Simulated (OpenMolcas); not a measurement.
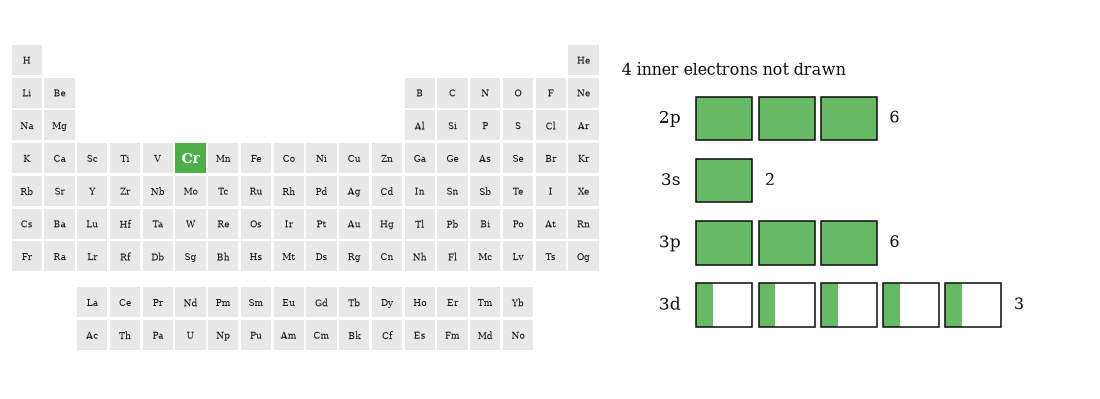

*Left, the place of chromium in the periodic table; right, the outer shells of the leading configuration of the lowest level: a box for each of the 2l + 1 orbitals, shaded by the share of the shell that is filled, with the electron count at the right.*

**Multiconfigurational calculation for Cr³⁺ (part 1 of 2)**

System: Cr³⁺, among 2 point charges of −3 e at 2.1 Å, linear (D∞h), whose field is part of the energies.
Method: state-averaged CASSCF, active space 3 electrons in the shell 3d, basis ANO-RCC-VDZP, DKH2 scalar Hamiltonian, spin-orbit coupling by RASSI with atomic mean-field integrals (OpenMolcas).

Log (extracts):
```
--- SEWARD ---
Basis set label: CR.ANO-RCC...5S4P2D1F.

      Electronic valence basis set:
      ------------------
      Associated Effective Charge  24.000000 au
      Associated Actual Charge     24.000000 au
      Nuclear Model: Point charge

      Shell  nPrim  nBasis  Cartesian Spherical Contaminant
         s      21       5        X
         p      15       4        X
         d      10       2                 X
         f       6       1                 X
                  Relativistic Douglas-Kroll-Hess integrals:
                    - DKH order of Hamiltonian: 2
                    - DKH order of Properties : 0
                  Atomic mean-field integrals
--- RASSCF ---
Wave function specifications:
      -----------------------------

      Number of closed shell electrons          18
      Number of electrons in active shells       3
      Max number of holes in RAS1 space          0
      Max nr of electrons in RAS3 space          0
      Number of inactive orbitals                9
      Number of active orbitals                  5
      Number of secondary orbitals              20
      Spin quantum number                      1.5
      State symmetry                             1
Orbital specifications:
      -----------------------

      Symmetry species                           1   2
                                                ag  au
      Frozen orbitals                            0   0
      Inactive orbitals                          3   6
      Active orbitals                            5   0
      RAS1 orbitals                              0   0
      RAS2 orbitals                              5   0
      RAS3 orbitals                              0   0
      Secondary orbitals                         7  13
      Deleted orbitals                           0   0
      Number of basis functions                 15  19
      Number of CSFs                            10
      Number of root(s) required                10
      Iter CI   SX   CI       RASSCF       Energy    max ROT     max BLB   max BLB  Level Ln srch  Step   QN
          iter iter root      energy       change     param      element    value   shift minimum  type update
 Nr of preliminary CI iterations:   1
      Total energies have been shifted. Add                -1000.00 au
        1   1    8    0   -52.02284221    0.00E+00  -2.39E-01*   6  12 2 -4.28E-01*  0.03   0.00    SX    NO
        2   1    7    0   -52.26264682   -2.40E-01*  8.10E-02    5  11 2  2.20E-01*  0.29   0.00    SX    NO
        3   1    7    0   -52.28420540   -2.16E-02*  3.15E-02    6  12 2 -6.07E-02*  0.16   0.00    SX    NO
        4   1    7    0   -52.28690289   -2.70E-03*  2.35E-02    5  11 2  3.19E-02*  0.21   0.00    SX    NO
        5   1    7    0   -52.28754664   -6.44E-04*  7.25E-03    6  12 2 -1.44E-02*  0.18   0.68    QN   YES
        6   1    5    0   -52.28772593   -1.79E-04*  2.37E-04    6  12 2 -3.97E-04*  0.19   1.01    QN   YES
        7   1    5    0   -52.28772604   -1.13E-07* -6.18E-05    6  12 2 -4.24E-05   0.19   1.11    QN   YES
        8   1    4    0   -52.28772604   -4.09E-09  -1.23E-05    4  10 2  5.32E-06   0.19   1.02    QN   YES
      Convergence after  8 iterations
        9   1    4    0   -52.28772604   -6.30E-11  -1.23E-05    3   6 1 -5.53E-07   0.19   1.02    QN   YES
      Natural orbitals and occupation numbers for root  1
      sym 1:   0.899478   0.899478   0.100522   0.100522   1.000000
      Natural orbitals and occupation numbers for root  2
      sym 1:   0.899478   0.100522   0.100522   0.899478   1.000000
      Natural orbitals and occupation numbers for root  3
      sym 1:   0.961732   0.038268   1.000000   0.038268   0.961732
::    RASSCF root number  1 Total energy:  -1052.33784751
::    RASSCF root number  2 Total energy:  -1052.33784751
::    RASSCF root number  3 Total energy:  -1052.33496880
::    RASSCF root number  4 Total energy:  -1052.31335758
::    RASSCF root number  5 Total energy:  -1052.31335758
::    RASSCF root number  6 Total energy:  -1052.29229330
::    RASSCF root number  7 Total energy:  -1052.29229330
::    RASSCF root number  8 Total energy:  -1052.24168199
::    RASSCF root number  9 Total energy:  -1052.24168199
::    RASSCF root number 10 Total energy:  -1052.17193087
--- RASSCF ---
Wave function specifications:
      -----------------------------

      Number of closed shell electrons          18
      Number of electrons in active shells       3
      Max number of holes in RAS1 space          0
      Max nr of electrons in RAS3 space          0
      Number of inactive orbitals                9
      Number of active orbitals                  5
      Number of secondary orbitals              20
      Spin quantum number                      0.5
      State symmetry                             1
Orbital specifications:
      -----------------------

      Symmetry species                           1   2
                                                ag  au
      Frozen orbitals                            0   0
      Inactive orbitals                          3   6
      Active orbitals                            5   0
      RAS1 orbitals                              0   0
      RAS2 orbitals                              5   0
      RAS3 orbitals                              0   0
      Secondary orbitals                         7  13
      Deleted orbitals                           0   0
      Number of basis functions                 15  19
      Number of CSFs                            40
      Number of root(s) required                40
      Iter CI   SX   CI       RASSCF       Energy    max ROT     max BLB   max BLB  Level Ln srch  Step   QN
          iter iter root      energy       change     param      element    value   shift minimum  type update
 Nr of preliminary CI iterations:   1
      Total energies have been shifted. Add                -1000.00 au
        1   1    7    0   -52.17351019    0.00E+00  -1.97E-02    7  14 1 -1.40E-02*  0.18   0.00    SX    NO
        2   1    7    0   -52.17457730   -1.07E-03*  4.61E-03    6  12 2 -1.70E-02*  0.15   0.00    SX    NO
        3   1    6    0   -52.17470554   -1.28E-04*  3.63E-03    5  10 2  5.52E-03*  0.16   0.00    SX    NO
        4   1    6    0   -52.17473382   -2.83E-05*  1.46E-03    6  12 2 -3.41E-03*  0.15   0.00    SX    NO
        5   1    6    0   -52.17474076   -6.94E-06*  5.58E-04    5  10 2  1.61E-03*  0.16   0.66    QN   YES
        6   1    4    0   -52.17474317   -2.41E-06*  2.05E-05    6  12 2 -1.45E-05   0.16   1.01    QN   YES
        7   1    4    0   -52.17474317   -9.47E-10   5.92E-06    6  12 2 -5.45E-06   0.16   1.29    QN   YES
      Convergence after  7 iterations
        8   1    4    0   -52.17474317   -5.75E-11   5.92E-06    4  11 2  1.26E-07   0.16   1.29    QN   YES
      Natural orbitals and occupation numbers for root  1
      sym 1:   1.000000   0.500000   1.000000   0.500000   0.000000
      Natural orbitals and occupation numbers for root  2
      sym 1:   1.000000   0.500000   1.000000   0.500000  -0.000000
      Natural orbitals and occupation numbers for root  3
      sym 1:   0.935773   0.128454   0.935773   0.128454   0.871546
::    RASSCF root number  1 Total energy:  -1052.26170592
::    RASSCF root number  2 Total energy:  -1052.26170592
::    RASSCF root number  3 Total energy:  -1052.25669101
::    RASSCF root number  4 Total energy:  -1052.25669101
::    RASSCF root number  5 Total energy:  -1052.25579742
::    RASSCF root number  6 Total energy:  -1052.25579742
::    RASSCF root number  7 Total energy:  -1052.25460149
::    RASSCF root number  8 Total energy:  -1052.25460149
::    RASSCF root number  9 Total energy:  -1052.24780034
::    RASSCF root number 10 Total energy:  -1052.24780034
::    RASSCF root number 11 Total energy:  -1052.23671420
::    RASSCF root number 12 Total energy:  -1052.23436106
::    RASSCF root number 13 Total energy:  -1052.23436106
::    RASSCF root number 14 Total energy:  -1052.22932369
::    RASSCF root number 15 Total energy:  -1052.21698541
::    RASSCF root number 16 Total energy:  -1052.21698541
::    RASSCF root number 17 Total energy:  -1052.20872257
::    RASSCF root number 18 Total energy:  -1052.20872257
::    RASSCF root number 19 Total energy:  -1052.20856661
::    RASSCF root number 20 Total energy:  -1052.19444695
::    RASSCF root number 21 Total energy:  -1052.19444695
::    RASSCF root number 22 Total energy:  -1052.19056568
::    RASSCF root number 23 Total energy:  -1052.18631669
::    RASSCF root number 24 Total energy:  -1052.18631669
::    RASSCF root number 25 Total energy:  -1052.17776874
::    RASSCF root number 26 Total energy:  -1052.17776874
::    RASSCF root number 27 Total energy:  -1052.17639017
::    RASSCF root number 28 Total energy:  -1052.17639017
::    RASSCF root number 29 Total energy:  -1052.13596931
::    RASSCF root number 30 Total energy:  -1052.13596931
```

(Continued in part 2.) Outcome of the run: converged.

The OpenMolcas run behind this took 15 s (wall time) on one thread (processor not recorded). Command: `OMP_NUM_THREADS=1 MOLCAS_MEM=1689 MOLCAS_PROJECT=a pymolcas a.inp > a.log`.
